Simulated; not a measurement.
# Rb2HgHF2: from a guess to a relaxed structure, part 2 of 2

Where does this trial cell of Rb2HgHF2 go when cell and atoms are let free?

DFT PBE+D3(BJ), scalar-relativistic, plane waves, PAW. The steps go on from the part before.

## (4) Full relaxation

The end of the coarse run is made exact in the group found at a tolerance of 0.06 Å and reduced to its primitive cell.

File input.yaml:

```yaml
crystal:
  lattice:
    - [3.6546036952, 0.0, 0.0]
    - [0.0, 3.6546036952, 0.0]
    - [0.0, 0.0, 12.6995954977]
  atoms:
    - { symbol: Rb, position: [0.0, 0.0, 0.1354568201] }
    - { symbol: Rb, position: [0.0, 0.0, 0.8645431799] }
    - { symbol: Hg, position: [0.0, 0.0, 0.5] }
    - { symbol: H, position: [0.5, 0.5, 0.0] }
    - { symbol: F, position: [0.0, 0.0, 0.6769594416] }
    - { symbol: F, position: [0.0, 0.0, 0.3230405584] }
basis:
  ecutwfc: 420
kpoints:
  mp_grid: { grid: [10, 10, 4] }
hamiltonian:
  xc: pbe
  dispersion: d3bj
scf:
  occupations: { method: gaussian, width: 0.1 }
output:
  forces: true
  stress: true
  eigenvalues: true
  write_density: true
  write_potential: true
  elf: true
  volumetric_format: npy
relax:
  adjacent_minimum: "off"
  f_tol: 0.01
  max_steps: 80
  cell: { stress_tol: 0.05 }
```

Run with:

```bash
$ dft run input.yaml --threads 1 --pin off --max-ram 2048MiB --backend cpu --events-out ev --progress --plain --runs-dir out
```

The program printed:

```text
Warning: RAYON_NUM_THREADS=1 ignored (pool sized by the plan → 1); use --threads N
Engine: dft, aarch64-unknown-linux-gnu
Pseudopotentials: kind: paw
Pseudopotential: Rb, paw, valence charge 9, recommended cutoff 420 eV (normal), Rb.paw
Pseudopotential: Hg, paw, valence charge 20, recommended cutoff 420 eV (normal), Hg.paw
Pseudopotential: H, paw, valence charge 1, recommended cutoff 420 eV (normal), H.paw
Pseudopotential: F, paw, valence charge 7, recommended cutoff 420 eV (normal), F.paw
Functional definition: PBE
  parameter kappa = 0.804
  parameter beta = 0.06672455060314922
  exchange = pbe_x(kappa = kappa, mu = beta*pi^2/3)
  correlation = pbe_c(beta = beta)
Crystal: 6 atoms, lattice volume = 169.617 Å³
Basis set: ecut = 420 eV, 3323 PW (Γ), exchange–correlation on 50×50×180 points (8 copies of the dense FFT grid, shifted against one another)
Bands: 33, of which v1, the nominal top of the filled ones, is band 27 counted from 1 (26 counted from 0)
Symmetry: 16 space group operations
Space group: P4/mmm (ITA 123), of the structure as read, at distance tolerance 5.5e-5 Å
k-points: 63 of 400
Non-local potential: Rb, projectors of the file, l = 0: 3, l = 1: 2, l = 2: 2
Non-local potential: Hg, projectors of the file, l = 0: 3, l = 1: 2, l = 2: 2, l = 3: 1
Non-local potential: H, projectors of the file, l = 0: 2, l = 1: 1
Non-local potential: F, projectors of the file, l = 0: 2, l = 1: 2, l = 2: 1
PAW form: soft (Blöchl's): semilocal exchange-correlation on the pseudo side does not see the compensation charge
PAW one-centre angular grid: Rb, 110 points (default); XC on 64 Gauss nodes
PAW one-centre angular grid: Hg, 590 points (default); XC on 64 Gauss nodes
PAW one-centre angular grid: H, 110 points (default); XC on 64 Gauss nodes
PAW one-centre angular grid: F, 110 points (default); XC on 64 Gauss nodes
Initial density: superposition of atomic densities (neutral atoms: chi_scale 0, normalization atom), corrected by the library's trained network
Initial wavefunctions: pseudopotential atomic-orbital guess
Functional: x = pbe(κ = 0.804, μ = 0.2195149727645171), c = pbe(β = 0.06672455060314922)
SCF iter   1: F=—  HF=-21981.612170 eV  |F-HF|=—  |Δ(HF+E_count)|=         —  Δρ=4.04e-3  dr2=7.14e-2  ethr=1.77e-3  ⟨swp⟩=7.6  Hψ=9376  notcnv=0
preconditioner: auto → LDOS  [metal: Δε(μ)=0.023 eV  Ē_g=10.564 eV  σ=0.100 eV  W_gap=0.13  n_scr=28 (ndim 8)  ℏωp=17.3 eV  f_vac=0.220  D(μ)=1.49/eV (n_scr^D=4)  β→1.0]
SCF iter   2: F=—  HF=-21981.595552 eV  |F-HF|=—  |Δ(HF+E_count)|=   1.66e-2  Δρ=3.33e-3  dr2=2.50e-2  ethr=1.35e-4  ⟨swp⟩=2.9  Hψ=4124  notcnv=0  defer=82
SCF iter   3: F=—  HF=-21981.589911 eV  |F-HF|=—  |Δ(HF+E_count)|=   5.64e-3  Δρ=1.33e-3  dr2=5.30e-3  ethr=4.71e-5  ⟨swp⟩=2.1  Hψ=3722  notcnv=0  defer=82
SCF iter   4: F=—  HF=-21981.588928 eV  |F-HF|=—  |Δ(HF+E_count)|=   9.83e-4  Δρ=6.67e-4  dr2=1.18e-3  ethr=1.00e-5  ⟨swp⟩=2.0  Hψ=3112  notcnv=0  defer=82
SCF iter   5: F=—  HF=-21981.588928 eV  |F-HF|=—  |Δ(HF+E_count)|=   1.03e-7  Δρ=4.21e-4  dr2=3.33e-4  ethr=2.22e-6  ⟨swp⟩=2.1  Hψ=3042  notcnv=0  defer=82
SCF iter   6: F=—  HF=-21981.588879 eV  |F-HF|=—  |Δ(HF+E_count)|=   4.86e-5  Δρ=7.46e-5  dr2=9.03e-6  ethr=6.28e-7  ⟨swp⟩=2.0  Hψ=2997  notcnv=0  defer=82
SCF iter   7: F=—  HF=-21981.589299 eV  |F-HF|=—  |Δ(HF+E_count)|=   4.20e-4  Δρ=1.74e-5  dr2=4.27e-7  ethr=1.70e-8  ⟨swp⟩=2.0  Hψ=3435  notcnv=0  defer=82
SCF iter   8: F=-21981.589299 eV  HF=-21981.589299 eV  |F-HF|=6.88e-9  |Δ(HF+E_count)|=   3.03e-7  Δρ=5.23e-6  dr2=5.62e-8  ethr=1.89e-10  ⟨swp⟩=15.8  Hψ=16346  notcnv=0
SCF 1 converged in 8 iterations: F = -21981.589299 eV  dr2 = 5.62e-8
relax step   1: F+E_penalty+E_count = -21981.58929920 eV  Δ(F+E_penalty+E_count) = +0.000e0 eV  max|allowed force component| = 1.096e-2 eV/Å  Δτ_max = 0.0000 Å  P = +0.121 GPa  Ω = 169.617 Å³  (8 SCF iters, dr2 threshold 1.00e-7 eV, accepted)
Crystal: 6 atoms, lattice volume = 170.829 Å³
Basis set: ecut = 420 eV, 3355 PW (Γ), exchange–correlation on 50×50×180 points (8 copies of the dense FFT grid, shifted against one another)
Initial density: handed on by an earlier stage of this run
Initial wavefunctions: those handed on with the density
iter 1 solved again at ethr=4.39e-6 eV; its pass at ethr=3.10e-3 eV (dr2=2.33e-3 eV) is discarded
SCF iter   1: F=—  HF=-21981.589153 eV  |F-HF|=—  |Δ(HF+E_count)|=         —  Δρ=7.51e-4  dr2=2.36e-3  ethr=4.39e-6  ⟨swp⟩=2.5  Hψ=9794  notcnv=0
preconditioner: auto → LDOS  [metal: Δε(μ)=0.022 eV  Ē_g=10.440 eV  σ=0.100 eV  W_gap=0.12  n_scr=28 (ndim 8)  ℏωp=17.3 eV  f_vac=0.219  D(μ)=1.43/eV (n_scr^D=4)  β→1.0]
SCF iter   2: F=—  HF=-21981.588382 eV  |F-HF|=—  |Δ(HF+E_count)|=   7.71e-4  Δρ=6.46e-4  dr2=7.26e-4  ethr=4.39e-6  ⟨swp⟩=2.0  Hψ=3291  notcnv=0
SCF iter   3: F=—  HF=-21981.588268 eV  |F-HF|=—  |Δ(HF+E_count)|=   1.14e-4  Δρ=1.17e-4  dr2=4.13e-5  ethr=1.37e-6  ⟨swp⟩=2.0  Hψ=3673  notcnv=0
SCF iter   4: F=—  HF=-21981.588679 eV  |F-HF|=—  |Δ(HF+E_count)|=   4.10e-4  Δρ=3.76e-5  dr2=1.61e-6  ethr=7.80e-8  ⟨swp⟩=2.0  Hψ=3189  notcnv=0
SCF iter   5: F=—  HF=-21981.588679 eV  |F-HF|=—  |Δ(HF+E_count)|=   1.80e-7  Δρ=9.70e-6  dr2=5.66e-8  ethr=3.04e-9  ⟨swp⟩=2.0  Hψ=3258  notcnv=0
SCF iter   6: F=-21981.588679 eV  HF=-21981.588679 eV  |F-HF|=3.62e-9  |Δ(HF+E_count)|=   1.43e-7  Δρ=3.31e-6  dr2=1.57e-8  ethr=8.74e-11  ⟨swp⟩=12.4  Hψ=15040  notcnv=0
SCF 2 converged in 6 iterations: F = -21981.588679 eV  dr2 = 1.57e-8
relax step   2: F+E_penalty+E_count = -21981.58867904 eV  Δ(F+E_penalty+E_count) = +6.202e-4 eV  max|allowed force component| = 4.720e-3 eV/Å  Δτ_max = 0.0014 Å  P = +0.035 GPa  Ω = 170.829 Å³  energy of the carried Pulay correction = -1.223e-3 eV  (6 SCF iters, dr2 threshold 4.63e-8 eV, accepted)
Crystal: 6 atoms, lattice volume = 171.831 Å³
iter 1 solved again at ethr=6.50e-6 eV; its pass at ethr=3.10e-3 eV (dr2=3.44e-3 eV) is discarded
SCF iter   1: F=—  HF=-21981.588229 eV  |F-HF|=—  |Δ(HF+E_count)|=         —  Δρ=1.09e-3  dr2=3.59e-3  ethr=6.50e-6  ⟨swp⟩=2.2  Hψ=9186  notcnv=0
preconditioner: auto → LDOS  [metal: Δε(μ)=0.023 eV  Ē_g=10.430 eV  σ=0.100 eV  W_gap=0.13  n_scr=28 (ndim 8)  ℏωp=17.2 eV  f_vac=0.220  D(μ)=1.44/eV (n_scr^D=4)  β→1.0]
SCF iter   2: F=—  HF=-21981.587819 eV  |F-HF|=—  |Δ(HF+E_count)|=   4.10e-4  Δρ=9.91e-4  dr2=2.53e-3  ethr=6.50e-6  ⟨swp⟩=2.0  Hψ=3248  notcnv=0
SCF iter   3: F=—  HF=-21981.587051 eV  |F-HF|=—  |Δ(HF+E_count)|=   7.69e-4  Δρ=1.52e-4  dr2=3.23e-5  ethr=4.78e-6  ⟨swp⟩=2.0  Hψ=3519  notcnv=0
SCF iter   4: F=—  HF=-21981.587582 eV  |F-HF|=—  |Δ(HF+E_count)|=   5.31e-4  Δρ=7.25e-5  dr2=7.72e-6  ethr=6.09e-8  ⟨swp⟩=2.0  Hψ=3330  notcnv=0
SCF iter   5: F=—  HF=-21981.587575 eV  |F-HF|=—  |Δ(HF+E_count)|=   6.94e-6  Δρ=2.70e-5  dr2=1.67e-6  ethr=1.46e-8  ⟨swp⟩=2.0  Hψ=2399  notcnv=0
SCF iter   6: F=—  HF=-21981.587585 eV  |F-HF|=—  |Δ(HF+E_count)|=   9.86e-6  Δρ=1.34e-5  dr2=2.86e-7  ethr=3.15e-9  ⟨swp⟩=2.0  Hψ=2693  notcnv=0
SCF iter   7: F=—  HF=-21981.587585 eV  |F-HF|=—  |Δ(HF+E_count)|=   5.86e-8  Δρ=2.81e-6  dr2=1.50e-8  ethr=5.40e-10  ⟨swp⟩=2.0  Hψ=2832  notcnv=0
SCF iter   8: F=—  HF=-21981.587585 eV  |F-HF|=—  |Δ(HF+E_count)|=  8.37e-11  Δρ=6.32e-7  dr2=5.49e-10  ethr=2.84e-11  ⟨swp⟩=2.0  Hψ=3575  notcnv=0
SCF iter   9: F=-21981.587585 eV  HF=-21981.587585 eV  |F-HF|=2.18e-11  |Δ(HF+E_count)|=  9.46e-11  Δρ=1.54e-7  dr2=2.64e-11  ethr=1.00e-12  ⟨swp⟩=11.0  Hψ=11800  notcnv=0
SCF 3 converged in 9 iterations: F = -21981.587585 eV  dr2 = 2.64e-11
relax step   3: F+E_penalty+E_count = -21981.58758486 eV  Δ(F+E_penalty+E_count) = +1.094e-3 eV  max|allowed force component| = 2.922e-2 eV/Å  Δτ_max = 0.0079 Å  P = -0.014 GPa  Ω = 171.831 Å³  energy of the carried Pulay correction = -2.227e-3 eV  (9 SCF iters, rejected (line search))
[... 13 lines left out ...]
relax step   4: F+E_penalty+E_count = -21981.58835744 eV  Δ(F+E_penalty+E_count) = +3.216e-4 eV  max|allowed force component| = 1.496e-3 eV/Å  Δτ_max = 0.0009 Å  P = +0.014 GPa  Ω = 171.230 Å³  energy of the carried Pulay correction = -1.625e-3 eV  (9 SCF iters, accepted)
[... 11 lines left out ...]
relax step   5: F+E_penalty+E_count = -21981.59021073 eV  Δ(F+E_penalty+E_count) = -1.853e-3 eV  max|allowed force component| = 1.520e-3 eV/Å  Δτ_max = 0.0000 Å  P = +0.034 GPa  Ω = 171.230 Å³  stress off target by 5.35e-2 GPa  SCF on the basis re-selected at this cell (its energy is not comparable with the rows above)  (7 SCF iters)
[... 14 lines left out ...]
relax step   6: F+E_penalty+E_count = -21981.58943953 eV  Δ(F+E_penalty+E_count) = +7.712e-4 eV  max|allowed force component| = 2.589e-3 eV/Å  Δτ_max = 0.0002 Å  P = +0.001 GPa  Ω = 172.104 Å³  energy of the carried Pulay correction = -9.315e-4 eV  (8 SCF iters, dr2 threshold 7.16e-9 eV, accepted)
iter 1 solved again at ethr=3.06e-7 eV; its pass at ethr=3.10e-3 eV (dr2=1.62e-4 eV) is discarded
SCF iter   1: F=—  HF=-21981.589529 eV  |F-HF|=—  |Δ(HF+E_count)|=         —  Δρ=5.45e-5  dr2=3.37e-7  ethr=3.06e-7  ⟨swp⟩=3.4  Hψ=15242  notcnv=0
preconditioner: auto → LDOS  [metal: Δε(μ)=0.021 eV  Ē_g=10.398 eV  σ=0.100 eV  W_gap=0.12  n_scr=28 (ndim 8)  ℏωp=17.2 eV  f_vac=0.221  D(μ)=1.44/eV (n_scr^D=4)  β→1.0]
SCF iter   2: F=—  HF=-21981.590395 eV  |F-HF|=—  |Δ(HF+E_count)|=   8.65e-4  Δρ=1.13e-5  dr2=1.20e-7  ethr=6.36e-10  ⟨swp⟩=3.0  Hψ=4634  notcnv=0
SCF iter   3: F=—  HF=-21981.590395 eV  |F-HF|=—  |Δ(HF+E_count)|=   8.13e-8  Δρ=3.68e-6  dr2=1.19e-8  ethr=2.26e-10  ⟨swp⟩=2.0  Hψ=3244  notcnv=0
SCF iter   4: F=—  HF=-21981.590395 eV  |F-HF|=—  |Δ(HF+E_count)|=   2.21e-7  Δρ=1.27e-6  dr2=2.69e-9  ethr=2.24e-11  ⟨swp⟩=2.0  Hψ=3490  notcnv=0
SCF iter   5: F=—  HF=-21981.590395 eV  |F-HF|=—  |Δ(HF+E_count)|=   6.65e-9  Δρ=4.20e-7  dr2=2.65e-10  ethr=5.07e-12  ⟨swp⟩=2.0  Hψ=3226  notcnv=0
SCF iter   6: F=-21981.590395 eV  HF=-21981.590395 eV  |F-HF|=1.09e-11  |Δ(HF+E_count)|=  2.33e-10  Δρ=9.87e-8  dr2=2.26e-11  ethr=1.00e-12  ⟨swp⟩=8.2  Hψ=11250  notcnv=0
SCF 7 converged in 6 iterations: F = -21981.590395 eV  dr2 = 2.26e-11
relax step   7: F+E_penalty+E_count = -21981.59039512 eV  Δ(F+E_penalty+E_count) = -9.556e-4 eV  max|allowed force component| = 2.607e-3 eV/Å  Δτ_max = 0.0000 Å  P = +0.006 GPa  Ω = 172.104 Å³  stress off target by 1.45e-2 GPa  SCF on the basis re-selected at this cell (its energy is not comparable with the rows above)  (6 SCF iters)
basis re-selected at this cell: Δ(F+E_penalty+E_count) = -9.556e-4 eV, ΔP = +0.005 GPa vs the last step (what re-selecting the basis moved, of the pressure what is left beyond the Pulay correction that the steps carried, after the strain that the cell walked since its last selection, with what the two solves' SCF thresholds leave and, on support functions, any second-order correction that the steps lacked; it is no measure of the basis error at this ecutwfc). This SCF's stress stands 1.45e-2 GPa from its target on what of the cell is left free (relax.cell.stress_tol is 5.00e-2 GPa) and its largest allowed force component is 2.61e-3 eV/Å (relax.f_tol is 1.00e-2 eV/Å): within both
SCF converged after 6 iterations
Free energy (F): -21981.590395 eV
Harris-Foulkes:  -21981.590395 eV  (|F-HF|=1.09e-11)
Internal energy: -21981.583210 eV  (E = F + TS)
E sigma→0 (E₀):  -21981.586802 eV
Entropy (-TS):   -0.007186 eV (-1.198 meV/atom)
Fermi energy:    3.806147 eV
--- Per-component energies (eV) ---
  E_band       = -852.108318
  E_kinetic    = 1413.800227
  E_local      = -7969.482018  (includes V_loc(G=0)·N_el)
  E_nonlocal   = 569.011014
  E_hartree    = 3266.933605
  E_xc         = -649.405249
  E_vxc        = -750.939218  (∫ρ·V_xc dr)
  E_paw        = -15582.080161  (= ΣΔE_a)
  E_vpaw       = -648.369459  (= ΣTr[D̂ρ^β])
  E_aug_tail   = 0.003930  (compensation charges beyond the density's cutoff)
  E_ewald      = -3029.661062
  E_disp       = -0.703494  (pairwise vdW)
  E_smearing   = -0.007186  (= −TS)
  E_closure    = 0.000000  (closes the sum)
  Σ components = -21981.590395   (vs F -21981.590395, Δ=0.00e0)
--- Forces (eV/Å), atoms counted from 1 ---
  atom   1  Rb     0.00000000     0.00000000     0.00075190
  atom   2  Rb     0.00000000     0.00000000    -0.00075190
  atom   3  Hg     0.00000000     0.00000000     0.00000000
  atom   4  H     -0.00000000    -0.00000000     0.00000000
  atom   5  F      0.00000000     0.00000000    -0.00260651
  atom   6  F      0.00000000     0.00000000     0.00260651
  max |Σ_I F_I| component: 3.82e-31 eV/Å
--- Stress (GPa, compression-positive) ---
        0.014464       0.000000       0.000000
        0.000000       0.014464       0.000000
        0.000000       0.000000      -0.011728
  P = ⅓ Tr σ = 0.0057 GPa (0.057 kbar)
--- Band table (eV; the first three rows and the last of 63) ---
  k-point 0: bands = ["-110.1752", "-58.6804", "-58.6804", "-58.5915", "-24.1757", "-24.1058", "-18.2196", "-18.1675", "-8.5025", "-7.9630", "-7.9630", "-7.8896", "-7.8896", "-7.8093", "-2.8098", "-2.4714", "-2.0561", "-2.0561", "-1.9311", "-1.2657", "-0.2066", "0.5923", "0.7128", "0.7128", "0.9520", "0.9520", "3.1067", "4.8236", "6.5440", "7.2770", "7.9152", "8.1283", "9.5115"]
  k-point 1: bands = ["-110.1752", "-58.6804", "-58.6804", "-58.5915", "-24.1756", "-24.1059", "-18.2187", "-18.1684", "-8.4963", "-7.9630", "-7.9630", "-7.8896", "-7.8896", "-7.8183", "-2.7920", "-2.4714", "-2.0562", "-2.0562", "-1.9311", "-1.2493", "-0.3019", "0.6528", "0.7137", "0.7137", "0.9512", "0.9512", "3.1126", "4.8529", "6.4778", "7.2769", "7.9153", "8.1764", "9.6411"]
  k-point 2: bands = ["-110.1752", "-58.6804", "-58.6804", "-58.5915", "-24.1756", "-24.1059", "-18.2177", "-18.1695", "-8.4900", "-7.9630", "-7.9630", "-7.8896", "-7.8896", "-7.8273", "-2.7739", "-2.4714", "-2.0562", "-2.0562", "-1.9311", "-1.2302", "-0.3909", "0.7037", "0.7145", "0.7145", "0.9503", "0.9503", "3.1185", "4.8841", "6.4126", "7.2769", "7.9153", "8.2195", "9.9420"]
  k-point 62: bands = ["-110.1751", "-58.6827", "-58.6827", "-58.5912", "-24.0381", "-23.9732", "-18.1770", "-18.1293", "-8.6446", "-8.6446", "-8.5366", "-8.5366", "-8.2371", "-7.6684", "-2.6782", "-2.3271", "-2.2560", "-2.2560", "-1.7592", "-0.1737", "0.3379", "0.3379", "0.5431", "0.6683", "0.6683", "1.6179", "5.3816", "6.1817", "6.9437", "6.9437", "7.3039", "7.3039", "8.0568"]
--- Relaxed structure (5 steps of the walk, 4 accepted, 2 SCFs on fresh bases) ---
  F+E_penalty+E_count = -21981.59039512 eV   max|allowed force component| = 2.607e-3 eV/Å   (the final SCF, on the basis selected at the relaxed cell)
  cell:  # Å, volume = 172.1036 Å³
    - [3.679385384055953, -1.5894027700280555e-34, 0.0]
    - [-1.5894027700280555e-34, 3.679385384055953, 0.0]
    - [0.0, 0.0, 12.712749439944215]
  atoms:
    - { symbol: Rb, position: [-1.026591786491681e-37, 1.2865902285013232e-38, 0.13541192784959455] }
    - { symbol: Rb, position: [-1.4447336107546112e-37, 3.8597706855039703e-38, 0.8645880721504053] }
    - { symbol: Hg, position: [-1.830710679305008e-37, 6.432951142506618e-38, 0.49999999999999994] }
    - { symbol: H, position: [0.49999999999999994, 0.49999999999999994, 2.8457656326714292e-21] }
    - { symbol: F, position: [-2.602664816405802e-37, 1.9298853427519852e-38, 0.6769877772200792] }
    - { symbol: F, position: [-1.5573102557484766e-37, 1.093601694226125e-37, 0.3230122227799208] }
```

Run time: 3.2 min. Hardware: 1 thread of Arm Neoverse V1, shared host; peak memory 0.57 GiB.

The steps of the relaxation:

```csv
step,E - E(step 1) (eV/cell),largest force component (eV/Å),pressure (GPa),volume (Å³)
1,0.0000,0.0110,0.12,169.62
2,0.0006,0.0047,0.03,170.83
3,0.0017,0.0292,-0.01,171.83
4,0.0009,0.0015,0.01,171.23
5,-0.0009,0.0015,0.03,171.23
6,-0.0001,0.0026,0.00,172.10
7,-0.0011,0.0026,0.01,172.10
```

Step 1 is the start. Steps 5, 7 each repeat the geometry before them on a plane-wave basis chosen anew, so the energy can jump there without any move. Step 3 was tried and not accepted.

|  | before | after | change |
| --- | --- | --- | --- |
| a (Å) | 3.655 | 3.679 | +0.7 % |
| b (Å) | 3.655 | 3.679 | +0.7 % |
| c (Å) | 12.700 | 12.713 | +0.1 % |
| volume (Å³/atom) | 28.27 | 28.68 | +1.5 % |
| shortest distance (Å) | 2.247 | 2.250 | +0.1 % |
| space group (0.01 Å) | P4/mmm | P4/mmm | same |

Forces and stress were held to the start's 16 operations: a distortion of lower symmetry was not tested.

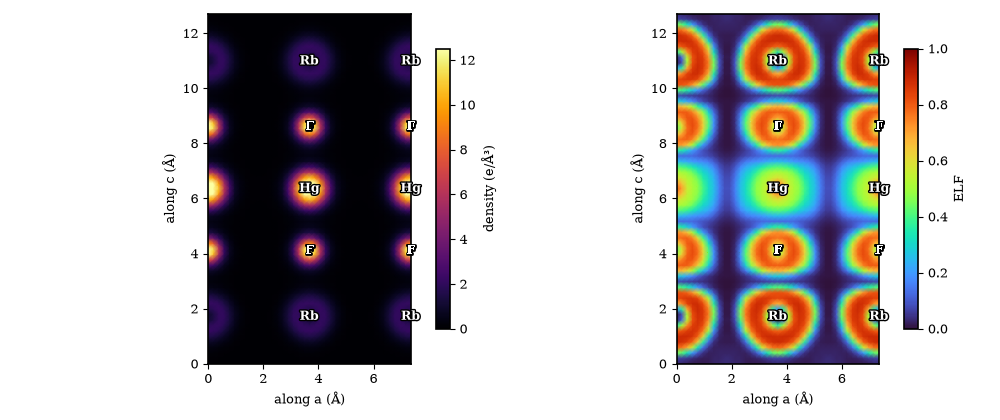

Density (left) and ELF (right) in a lattice plane of the grid's cell (edges 3.68 and 12.71 Å, at 0.000 of the third edge), which holds Rb and Hg and F. Only atoms in the plane are labelled; the density scale stops at 12.51 e/Å³. Both are smooth fields of the valence electrons: close to the nuclei they are not physical.

Outside the cores ELF peaks at 1.00 at H; 0.83 beside F, off the lines to its neighbours, 0.6 Å from F.

## (5) What came out

This closing draws on all 2 parts. Changes of volume or cell count from the first structure of part 1.

| quantity | value |
| --- | --- |
| symmetry at the end (tolerance 0.05 Å) | space group P4/mmm (No. 123) |
| conventional cell | a = 3.679 Å, b = 3.679 Å, c = 12.713 Å, α = 90.00°, β = 90.00°, γ = 90.00° |
| volume | 28.68 Å³/atom |
| energy over the elements (uncorrected; H, N, O, F and Cl as molecules) | -0.96 eV/atom |
| gap on the mesh | none (metal) |

**Reading.** The space group P4/mmm (No. 123) is kept, and the volume per atom grows by 59.1 % from the first guess. A negative formation energy is needed for stability but isn't enough; other structures and compounds were not set against it here. No finished test with a distortion of lower symmetry is shown, so the end may be a saddle point. The runs treat Hg without spin-orbit coupling. Spin polarisation is off in the runs that give these values; a magnetic solution could lie lower.
